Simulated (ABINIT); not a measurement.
Two runs on SnO2 (Cassiterite).

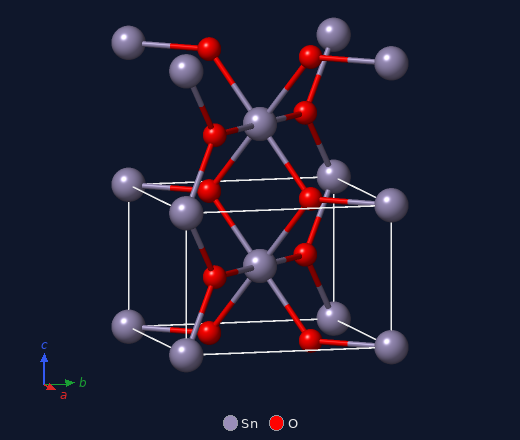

The structure (tin purple, oxygen red). 1×1×2 cells are drawn. Some periodic images of atoms are drawn too.

Symmetry: P4_2/mnm, No. 136, tetragonal system. Conventional cell: a = 4.738 Å, b = 4.738 Å, c = 3.187 Å, α = 90.00°, β = 90.00°, γ = 90.00°. Sn has 6 O at 2.05 to 2.06 Å nearest. Nearest to O lie 3 Sn at 2.05 to 2.06 Å. Farther neighbours and most contacts between anions are not listed.

```xyz
6
Lattice="4.7380 0.0000 0.0000 0.0000 4.7380 0.0000 0.0000 0.0000 3.1865" Properties=species:S:1:pos:R:3 pbc="T T T"
Sn    0.0000    0.0000    0.0000
Sn    2.3690    2.3690    1.5933
O     1.4550    1.4550    0.0000
O     0.9140    3.8240    1.5933
O     3.2830    3.2830    0.0000
O     3.8240    0.9140    1.5933
```

The cell and positions come from the Crystallography Open Database and are kept as given unless a step says otherwise.

The first (ABINIT, G0W0 on PBE, norm-conserving files, 2×2×4 mesh, 79 bands, screening to 68.6 eV, Godby-Needs plasmon pole) moved the gap on the mesh from 1.28 eV to 2.71 eV.

**Question.** What gap does the second give (ABINIT, G0W0 on PBE, norm-conserving files, 2×2×4 mesh, 203 bands, screening to 164.9 eV, Godby-Needs plasmon pole)?

2.67 eV, that is −0.05 eV from the first. More bands and a higher cutoff deepen the correlation part, unequally for the two edges.

The 2×2×4 mesh is coarse for this cell, which bears on the long-range parts of exchange and screening.

The many-body steps are scalar-relativistic: spin-orbit coupling is not in them.

Wall times in the study that this comes from, which may hold more runs than are used here (ABINIT, PBE, SnO2, 6 atoms, cutoff 42 Ha), all on 8 MPI ranks of Arm Neoverse V1, shared host:

| run | k-mesh | bands | screening cutoff | frequencies | wall time |
| --- | --- | --- | --- | --- | --- |
| SCF | 4×4×6 | – | – | – | 38 s |
| states at fixed density | 2×2×4 | 436 | – | – | 7.5 min |
| screening | 2×2×4 | 79 | 2.5 Ha | plasmon pole | 21 s |
| G0W0 self-energy | 2×2×4 | 79 | 2.5 Ha | plasmon pole | 6.7 s |
| screening | 2×2×4 | 203 | 6.1 Ha | plasmon pole | 1.8 min |
| G0W0 self-energy | 2×2×4 | 203 | 6.1 Ha | plasmon pole | 38 s |

Each time is that of one step. Some steps read the files of earlier runs, which need not all be listed here.

[Paths, hosts, dates, memory and timing lines, banners, echoed tables and standing remarks are left out of the program output.]

[Logs are printed without paths, hosts, clocks, repeated set-up lines and the standing remarks that a program may print on its own settings, such as how far it seeks lower states.]

[Runs of the session that timed out or met a known fault of the program may be left out.]

[Hosts, paths, dates, database ids (printed as entryN), source tags and the programs' standing remarks are cut or masked in the printed files.]

[G0W0 gaps are taken among the corrected bands and points alone; a level outside them can change the order at an edge.]

[Where the unnamed code stands beside ABINIT at settings called matched, ABINIT's density can come from a denser mesh and the files from another edition; pairs whose starting gaps differed by over 0.03 eV were left out, so agreement reads better than it is.]
